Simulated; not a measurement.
# Where H_i (bond centre, by N) puts its levels in the gap of GaN (F-43m)

Wanted: the transition levels of a hydrogen interstitial in GaN (F-43m), from a cell of 54 host atoms with 1 H put in.

Method: place-levels on r2SCAN runs: charge-transition levels and formation energies with image-charge correction and potential alignment at the atomic sites.

### 1. Starting point

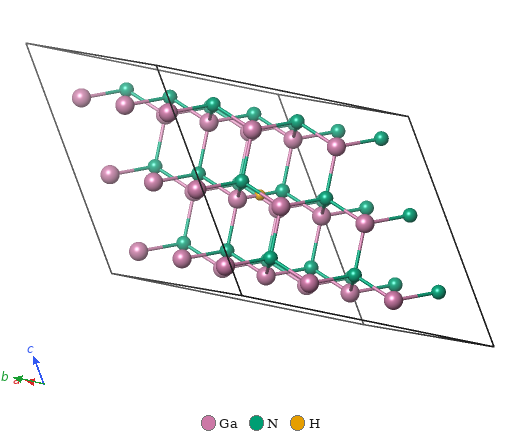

The cell as given, from a free direction (gallium pink, nitrogen teal, hydrogen orange).

The cell holds 55 atoms: 27 Ga, 27 N and 1 H. Cell: a = 9.542 Å, b = 9.542 Å, c = 9.542 Å, α = 60.0°, β = 60.0°, γ = 60.0°. It derives from GaN (space group F-43m). Nearest the centre at fractional (0.375, 0.542, 0.375): H55 at 0.00 Å, Ga33 at 0.97 Å, N28 at 0.97 Å, N34 at 2.45 Å, N16 at 2.45 Å, N32 at 2.45 Å, Ga45 at 2.45 Å, Ga29 at 2.45 Å.

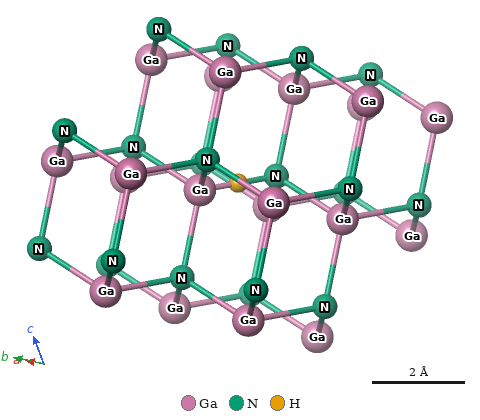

The atoms within 5 Å of the centre.

As a file:

```xyz
55
Lattice="0.0000 6.7472 6.7472 6.7472 0.0000 6.7472 6.7472 6.7472 0.0000" Properties=species:S:1:pos:R:3 pbc="T T T"
Ga    0.0000    0.0000    0.0000
N     1.1245    1.1245    1.1245
Ga    2.2491    2.2491    0.0000
N     3.3736    3.3736    1.1245
Ga    4.4981    4.4981    0.0000
N     5.6227    5.6227    1.1245
Ga    2.2491    0.0000    2.2491
N     3.3736    1.1245    3.3736
Ga    4.4981    2.2491    2.2491
N     5.6227    3.3736    3.3736
Ga    6.7472    4.4981    2.2491
N     7.8717    5.6227    3.3736
Ga    4.4981    0.0000    4.4981
N     5.6227    1.1245    5.6227
Ga    6.7472    2.2491    4.4981
N     7.8717    3.3736    5.6227
Ga    8.9962    4.4981    4.4981
N    10.1208    5.6227    5.6227
Ga    0.0000    2.2491    2.2491
N     1.1245    3.3736    3.3736
Ga    2.2491    4.4981    2.2491
N     3.3736    5.6227    3.3736
Ga    4.4981    6.7472    2.2491
N     5.6227    7.8717    3.3736
Ga    2.2491    2.2491    4.4981
N     3.3736    3.3736    5.6227
Ga    4.4981    4.4981    4.4981
N     5.6227    5.6227    5.6227
Ga    6.7472    6.7472    4.4981
N     7.8717    7.8717    5.6227
Ga    4.4981    2.2491    6.7472
N     5.6227    3.3736    7.8717
Ga    6.7472    4.4981    6.7472
N     7.8717    5.6227    7.8717
Ga    8.9962    6.7472    6.7472
N    10.1208    7.8717    7.8717
Ga    0.0000    4.4981    4.4981
N     1.1245    5.6227    5.6227
Ga    2.2491    6.7472    4.4981
N     3.3736    7.8717    5.6227
Ga    4.4981    8.9962    4.4981
N     5.6227   10.1208    5.6227
Ga    2.2491    4.4981    6.7472
N     3.3736    5.6227    7.8717
Ga    4.4981    6.7472    6.7472
N     5.6227    7.8717    7.8717
Ga    6.7472    8.9962    6.7472
N     7.8717   10.1208    7.8717
Ga    4.4981    4.4981    8.9962
N     5.6227    5.6227   10.1208
Ga    6.7472    6.7472    8.9962
N     7.8717    7.8717   10.1208
Ga    8.9962    8.9962    8.9962
N    10.1208   10.1208   10.1208
H     6.1849    5.0604    6.1849
```

The host's dielectric constants go in as inputs: 6.01 for the electrons alone, 10.56 with the ions, computed on the host (DFPT, PBEsol, on the r2SCAN cell), and a cell off the functional's own equilibrium shifts the ionic part.

The cell's shortest repeat is 9.5 Å.

### 2. The runs of each charge state

A transition level is the Fermi level at which two charge states cost the same, so each charge needs its own total energy, at its own relaxed structure.

Random displacements of about 0.05 Å break the site symmetry at the start, so that the relaxation can reach a distorted minimum if there is one. Forces are taken on a 2×2×2 shifted mesh. The cell holds 1 electron more than the neutral one, with a uniform background that keeps it neutral on the whole.

The sampling was tested on the host first: at the k-points planned (1x1x1 shifted 0.25 0.25 0.25) its energy lies 0.067 eV an atom from the dense-mesh value, so the final energies take a denser sampling.

One of the inputs; charge, spin and start change from state to state.

File qm1.relax/input.yaml:

```yaml
crystal:
  lattice:
    - [0.0, 2.2490604, 2.2490604]
    - [2.2490604, 0.0, 2.2490604]
    - [2.2490604, 2.2490604, 0.0]
  atoms:
    - { symbol: Ga, position: [0.0, 0.0, 0.0] }
    - { symbol: "N", position: [0.25, 0.25, 0.25] }
  supercell: [3, 3, 3]
  defects: [{ interstitial: { symbol: H, position: [0.375, 0.541667, 0.375] } }]
total_charge: -1
basis:
  ecutwfc: 500
  xc_grid: 2
hamiltonian:
  xc: r2scan
kpoints:
  mp_grid: { grid: [2, 2, 2], shift: [0.5, 0.5, 0.5] }
scf:
  occupations: { method: fixed }
  max_iter: 80
output:
  forces: true
  charged_corrections: { epsilon: 6.01, static_epsilon: 10.56 }
relax:
  f_tol: 0.02
  max_steps: 80
  random_displacement: { amplitude: 0.05, seed: 4795 }
checkpoint:
  write: "../qm1.relax.run"
  compress: false
  write_wavefunctions: true
  write_every: 100000
```

Run with:

```
$ dft run input.yaml --threads 4 --pin off --max-ram 7536MiB --backend cpu --events-out ev --progress --plain --runs-dir out
```

The run of this state that the levels use, under r2SCAN:

File qm1.point/input.yaml:

```yaml
crystal:
  checkpoint: "../qm1.relax.run"
  host: checkpoint
total_charge: -1
basis:
  ecutwfc: 500
  xc_grid: 2
hamiltonian:
  xc: r2scan
kpoints:
  mp_grid: { grid: [2, 2, 2], shift: [0.5, 0.5, 0.5] }
scf:
  occupations: { method: fixed }
  max_iter: 80
output:
  forces: true
  eigenvalues: true
  charged_corrections:
    epsilon: 6.01
    static_epsilon: 10.56
    defect_position: [0.375, 0.541667, 0.375]
  eigenstates: { localisation: true }
  populations: true
  band_densities: [{ bands: [v1, v1] }, { bands: [c1, c1] }]
  write_density: true
  write_potential: true
  volumetric_format: npy
  elf: true
checkpoint:
  read: "../qm1.relax.run"
  write: "../qm1.point.run"
  compress: false
  write_wavefunctions: false
  write_every: 100000
```

Relaxations under r2SCAN at a 2×2×2 shifted mesh; times on 4 threads of Arm Neoverse V1, shared host:

```csv
charge,moment (μB),occupations,outcome,steps,largest displacement against the far atoms (Å),time
−1,0,fixed,converged,9,0.60,8.3 min
0,1,fixed,converged,7,0.48,17 min
+1,0,fixed,converged,14,1.26,12 min
−1,2,fixed,converged,11,0.55,27 min
```

Single points under r2SCAN at a 2×2×2 shifted mesh; times on 4 threads of Arm Neoverse V1, shared host:

```csv
charge,moment (μB),occupations,outcome,time
−1,0,fixed,converged,56 s
0,1,fixed,converged,2 min
+1,0,fixed,converged,67 s
−1,2,fixed,converged,2 min
```

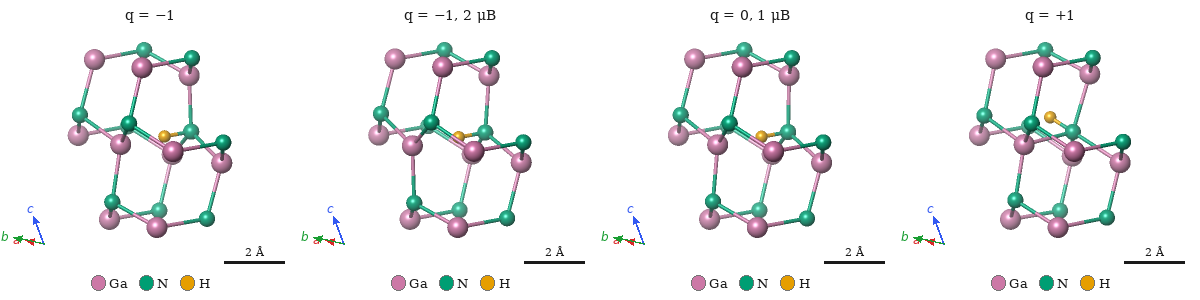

The structures near the centre after relaxation with r2SCAN, by charge.

Distances (Å) from H55 to the nearest atoms after relaxation with r2SCAN:

```csv
charge,moment (μB),1.,2.,3.,4.,5.,6.
−1,0,N 1.05,Ga 1.71,Ga 2.23,Ga 2.23,Ga 2.23,N 2.93
−1,2,N 1.05,Ga 1.82,Ga 2.35,Ga 2.35,Ga 2.35,N 2.76
0,1,N 1.04,Ga 1.72,Ga 2.29,Ga 2.29,Ga 2.30,N 2.83
+1,0,N 1.03,Ga 2.06,Ga 2.06,Ga 2.06,N 2.31,N 2.32
```

### 3. Placing the levels, r2SCAN

A charged cell interacts with its images and the background, and its potential has another zero than the host's. place-levels removes the first by a point-charge model, screened by the static dielectric constant since the ions have relaxed around the charge, and the second by comparing potentials at atoms far from the defect.

The host is a run of the defect-free crystal in the same cutoffs, grids and k-points, so that basis and sampling errors cancel in part in the differences. The host is run in a cell of 2 atoms on a matching mesh. Its band edges are searched through the zone by a band path, so the gap is smaller than, or equal to, that on the mesh. Chemical potentials are energies per atom of H (H2 molecule), run with the same functional and cutoff.

File levels.point.yaml:

```yaml
host:
  run: host.point.run
states: [qm1.point.run, q0_M1.point.run, qp1.point.run, qm1_M2.point.run]
geometry_from:
  qm1.point.run: qm1.relax.run
  q0_M1.point.run: q0_M1.relax.run
  qp1.point.run: qp1.relax.run
  qm1_M2.point.run: qm1_M2.relax.run
  host.point.run: host.relax.run
chemical_potentials:
  H:
    energy: -15.945667
    dataset: "<sha256 of the dataset>"
epsilon: 6.01
static_epsilon: 10.56
vertical:
  - { from: qm1.point.run, to: qm1.point_neutral.run }
  - { from: qp1.point.run, to: qp1.point_neutral.run }
  - { from: qm1_M2.point.run, to: qm1_M2.point_neutral.run }
```

Run with:

```
$ dft place-levels levels.point.yaml -- --threads 4 --pin off --max-ram 7536MiB
```

Numbers of over 12 decimals in the logs are rounded to 6 here.

Output:

```text
[... repeated set-up lines and file paths are left out, and long positions are rounded to six places ...]
(+1/0) 2.677 eV above the valence edge (+3.079 eV without the band-filling correction), in the conduction band; not on the lower envelope
(0/-1) 2.168 eV above the valence edge (+3.562 eV without the band-filling correction), 0.000 eV under the conduction edge; not on the lower envelope
(+1/-1) 2.422 eV above the valence edge (+3.320 eV without the band-filling correction), in the conduction band: charges between them are lowest nowhere
formation energy of charge +1: +0.121 eV with the Fermi level at the valence edge
formation energy of charge 0: +2.798 eV with the Fermi level at the valence edge
formation energy of charge -1: +4.965 eV with the Fermi level at the valence edge
vertical -1 to 0: no energy, since no alignment is typed
  the change from vertical[0].from (qm1.point.run) to vertical[0].to (qm1.point_neutral.run): by its potential at epsilon 6.01 it stands at 0.376 0.604 0.374, with an rms radius of about 2.8 Å (1.5 1.8 1.5 Å across the planes of the cell's vectors); [...]
vertical +1 to 0: no energy, since no alignment is typed
  the change from vertical[1].from (qp1.point.run) to vertical[1].to (qp1.point_neutral.run): by its potential at epsilon 6.01 it stands at 0.359 0.361 0.359, with an rms radius of about 4.5 Å (2.6 2.6 2.6 Å across the planes of the cell's vectors); [...]
vertical -1 to 0: no energy, since no alignment is typed
  the change from vertical[2].from (qm1_M2.point.run) to vertical[2].to (qm1_M2.point_neutral.run): by its potential at epsilon 6.01 it stands at 0.369 0.669 0.369, with an rms radius of about 2.2 Å (1.1 1.5 1.1 Å across the planes of the cell's vectors); [...]
  edges by r2scan, gap 2.168 eV; the host is sampled to repeats of 19.08 Å
  the defect's cells are sampled to repeats of 19.08 Å, like sampling
  charge +1: -112787.3693 eV with its correction of +0.262 eV, at epsilon 10.56, aligned at sites: +0.0306 eV, mean over 16 atomic sites at or beyond 4.77 Å from the defect at [0.3750, 0.5417, 0.3750], with -0.000000 for the charge's moments and without [...]
  charge 0: +0.000 eV for its dipole among its images, +0.000 omitted
  charge -1: -112761.8008 eV with its correction of +0.171 eV, at epsilon 10.56, aligned at sites: +0.0609 eV, mean over 16 atomic sites at or beyond 4.77 Å from the defect at [0.3750, 0.5417, 0.3750], with -0.000000 for the charge's moments and without [...]
  charge -1: states[3] (qm1_M2.point.run) stands 0.151 eV higher, with a moment of 2.00 μB against 0.00
  of states[2] (qp1.point.run): it parts from the run at its places by a charge that spreads by about 2.6 Å along one vector (1.3 Å or more is wide), by its potential at epsilon 6.01, taken for that of held ions (one typed too small widens it), where the cell [...]
  of states[1] (q0_M1.point.run): a band-filling correction moves a carrier to the host's band edge, which changes its energy by -0.401 eV; its displacements don't fall off away from the defect: farther atoms stand 0.018 Å off the host's places. [...]
  of states[0] (qm1.point.run): it parts from the run at its places by a charge that spreads by about 1.8 Å along one vector (1.3 Å or more is wide), by its potential at epsilon 6.01, taken for that of held ions (one typed too small widens it), where the cell [...]
  of states[3] (qm1_M2.point.run): it parts from the run at its places by a charge that spreads by about 1.5 Å along one vector (1.3 Å or more is wide), by its potential at epsilon 6.01, taken for that of held ions (one typed too small widens it), where the [...]
  of vertical[0].from (qm1.point.run): its displacements don't fall off away from the defect: farther atoms stand 0.02 Å off the host's places. [...]
  of vertical[0].to (qm1.point_neutral.run): its displacements don't fall off away from the defect: farther atoms stand 0.02 Å off the host's places. [...]
  of vertical[1].from (qp1.point.run): its displacements don't fall off away from the defect: farther atoms stand 0.012 Å off the host's places. [...]
  of vertical[1].to (qp1.point_neutral.run): its displacements don't fall off away from the defect: farther atoms stand 0.012 Å off the host's places. [...]
  of vertical[2].from (qm1_M2.point.run): its displacements don't fall off away from the defect: farther atoms stand 0.014 Å off the host's places. [...]
  of vertical[2].to (qm1_M2.point_neutral.run): its displacements don't fall off away from the defect: farther atoms stand 0.014 Å off the host's places. [...]
```

Wall time 0.48 s (4 threads of Arm Neoverse V1, shared host).

Levels between the charges placed, in eV above the valence top:

```csv
,gap (eV),(+1/0),(0/−1)
r2SCAN,2.17,2.68,2.17
```

Corrections by state:

```csv
charge,moment (μB),image terms and alignment (eV),band filling (eV),ε used,"over the lowest of its charge, as the program ranks them, band filling apart (eV)"
+1,0.0,0.262,-,10.56,0.000
0,1.0,0.000,-0.401,-,0.000
−1,0.0,0.171,-1.796,10.56,0.000
−1,2.0,0.148,-,10.56,0.151
```

The charged structures listed were also run neutral, and place-levels reads from each pair, by the potential or the spins, how wide the charge is by which they differ; that can be the carrier of either run.

```csv
charge,rms radius (Å),spread where it is widest against the cell (Å),wide from (Å),reading
+1,4.5,2.59,1.35,wide
−1,2.8,1.78,1.35,wide
```

The neutral runs of these pairs need not share the spin of the lowest neutral state, and very wide values only mean spread over the cell.

From the program's caveats on the states, each cut to its opening words:

- charge +1: it parts from the run at its places by a charge that spreads by about 2.6 Å along one vector (1.3 Å or more is wide), by its potential at epsilon 6.01, taken [...]
- charge +1: the far atoms show a dipole or second moment of the defect's charge, for which the correction takes or leaves out 0.051 eV: further moments aren't read, and [...]
- charge +1: its displacements don't fall off away from the defect: farther atoms stand 0.012 Å off the host's places
- charge 0 (1 μB): a band-filling correction moves a carrier to the host's band edge, which changes its energy by -0.401 eV
- charge 0 (1 μB): its displacements don't fall off away from the defect: farther atoms stand 0.018 Å off the host's places
- charge 0 (1 μB), −1 (2 μB): flagged: stability check not made
- charge −1: it parts from the run at its places by a charge that spreads by about 1.8 Å along one vector (1.3 Å or more is wide), by its potential at epsilon 6.01, taken [...]
- charge −1: a band-filling correction moves a carrier to the host's band edge, which changes its energy by -1.796 eV
- charge −1: the far atoms show a dipole or second moment of the defect's charge, for which the correction takes or leaves out 0.087 eV: further moments aren't read, and [...]
- charge −1: its displacements don't fall off away from the defect: farther atoms stand 0.02 Å off the host's places
- charge −1 (2 μB): it parts from the run at its places by a charge that spreads by about 1.5 Å along one vector (1.3 Å or more is wide), by its potential at epsilon 6.01, taken [...]
- charge −1 (2 μB): its alignment with the host at atomic sites is doubtful: the mean over the far sites moves by +0.0604 eV from their farther parts to their nearer, more than [...]
- charge −1 (2 μB): the far atoms show a dipole or second moment of the defect's charge, for which the correction takes or leaves out 0.074 eV: further moments aren't read, and [...]
- charge −1 (2 μB): its displacements don't fall off away from the defect: farther atoms stand 0.014 Å off the host's places

The host's formation energy from the elements is -0.647 eV per atom; it sets how far the chemical potentials can move.

Limit set by the element alone; other compounds of these elements are not counted. Chemical potentials from the elements' reference states: Ga 0.00 eV, N -1.29 eV, H 0.00 eV. Formation energies (Ga-rich), with the Fermi level at the valence top and at the conduction bottom (gap 2.17 eV):

```csv
charge,at valence top (eV),at conduction bottom (eV),correction included (eV)
+1,0.12,2.29,0.26
0,2.80,2.80,-0.40
−1,4.97,2.80,-1.63
```

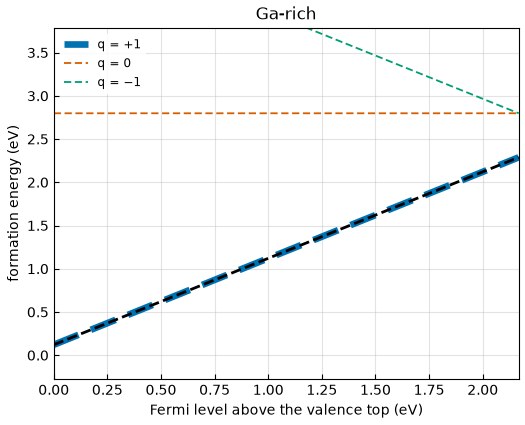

Formation energy against Fermi level; the thick line follows the lowest charge state.

Limit set by the element alone; other compounds of these elements are not counted. Chemical potentials from the elements' reference states: N 0.00 eV, Ga -1.29 eV, H 0.00 eV. Formation energies (N-rich), with the Fermi level at the valence top and at the conduction bottom (gap 2.17 eV):

```csv
charge,at valence top (eV),at conduction bottom (eV),correction included (eV)
+1,0.12,2.29,0.26
0,2.80,2.80,-0.40
−1,4.97,2.80,-1.63
```

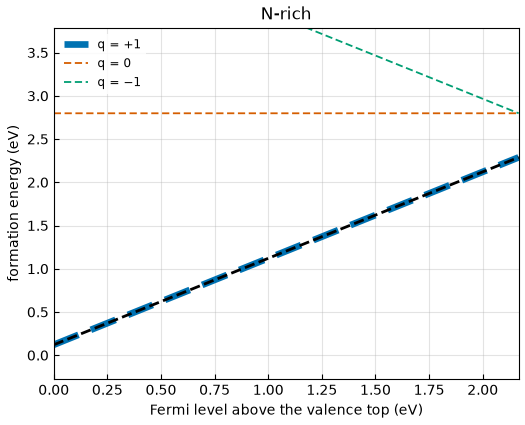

Formation energy against Fermi level; the thick line follows the lowest charge state.

The charge transition levels (eV, zero at the valence-band top of the host):

```csv
,conduction bottom,valence top
"H_i (bond centre, by N)",2.17,0.00
```

```csv
,level,energy (eV)
"H_i (bond centre, by N)",(+1/−1),2.42
```

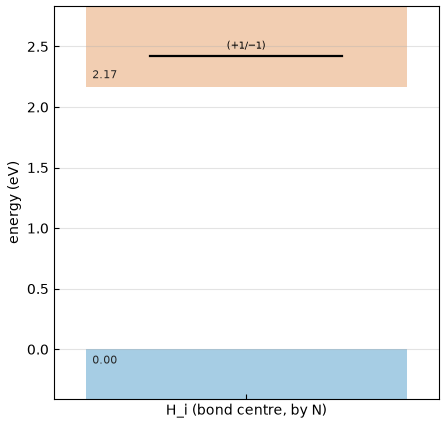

Charge transition levels. Shaded: valence and conduction bands.

### 4. What a wrong or other choice does

The levels are placed again with one choice changed, to see how much they rest on it.

levels.try0.yaml is levels.point.yaml with these lines changed:

```diff
-epsilon: 6.01
-static_epsilon: 10.56
+epsilon: 1.0001
+static_epsilon: 1.0001
```

Run with:

```
$ dft place-levels levels.try0.yaml -- --threads 4 --pin off --max-ram 7536MiB
```

Output:

```text
(+1/0) 1.645 eV above the valence edge, 0.522 eV under the conduction edge
[...]
formation energy of charge +1: +1.554 eV with the Fermi level at the valence edge
formation energy of charge 0: +3.199 eV with the Fermi level at the valence edge
formation energy of charge -1: +5.637 eV with the Fermi level at the valence edge
vertical -1 to 0: no energy, since no alignment is typed
vertical +1 to 0: no energy, since no alignment is typed
vertical -1 to 0: no energy, since no alignment is typed
  edges by r2scan, gap 2.168 eV; the host is sampled to repeats of 19.08 Å
[... the lines on each state left out ...]
```

It took 0.47 s on 4 threads of Arm Neoverse V1, shared host.

The change: no screening of the image charge.

Levels in eV above the valence top; the changed ones are not the defect's:

```csv
,gap (eV),(+1/0),(0/−1)
changed,2.17,1.65,2.44
as set up,2.17,2.68,2.17
```

The largest shift is 1.03 eV, band-filling terms included.

### 5. Results

```json
{
  "gap of the host": "2.17 eV (r2SCAN)",
  "level (plus 1/0)": "2.68 eV above the valence top, past the conduction bottom, not a change between lowest states (3.08 eV above the valence top without the band-filling term)",
  "level (0/minus 1)": "2.17 eV above the valence top, at the conduction bottom, not a change between lowest states (3.56 eV above the valence top without the band-filling term)",
  "lowest of the charges placed, just above the valence top (0.02 eV)": "+1",
  "lowest of the charges placed, just below the conduction bottom (0.02 eV)": "+1",
  "lowest formation energy at mid-gap of the charges run, Ga-rich": "1.20 eV",
  "lowest formation energy at mid-gap of the charges run, N-rich": "1.20 eV"
}
```

In words: Of the charges placed (−1, 0 and +1), +1 is the lowest from 0.02 eV above the valence top to 0.02 eV below the conduction bottom, a gap of 2.17 eV. Charges above +1 were not placed, so these runs say nothing of levels that involve them. States placed: +1 at 0 μB; 0 at 1 μB; −1 at 0 μB and 2 μB. Other spin states or structures, where not listed, weren't placed. The program finds carriers beyond a band edge of the host and adds a band-filling term at charge −1 (-1.80 eV) and 0 (-0.40 eV); steps to such a charge show no bound level, and a defect level inside a band would be read the same way. At charge +1 the atom put in ends up to 1.2 Å from its starting place, so the name tells the start alone and the levels can join different sites. H is taken at its element; compounds, which aren't counted here, bound the chemical potentials and would shift these formation energies. The program doubts the alignment of potentials for at least one state, a sign that the cell is small. What this leaves open: r2SCAN makes the gap too small and tends to spread out bound carriers; where a gas molecule sets a chemical potential or the host's formation energy, its binding is uncorrected.

[Logs are printed without paths, hosts, clocks, repeated set-up lines and the standing remarks that a program may print on its own settings, such as how far it seeks lower states.]

[Hosts, paths, dates, database ids (printed as entryN), source tags and the programs' standing remarks are cut or masked in the printed files.]

[Where a table of states has a column of steps, it counts the stored structures, which are thinned; the runs took as many ionic steps or more.]

[A defect's name tells the site on which it was built; relaxed atoms can leave that site.]

[For some hosts the program warned that the k-mesh of the response run may be too coarse for force constants and the static dielectric constant; such warnings are not shown here.]
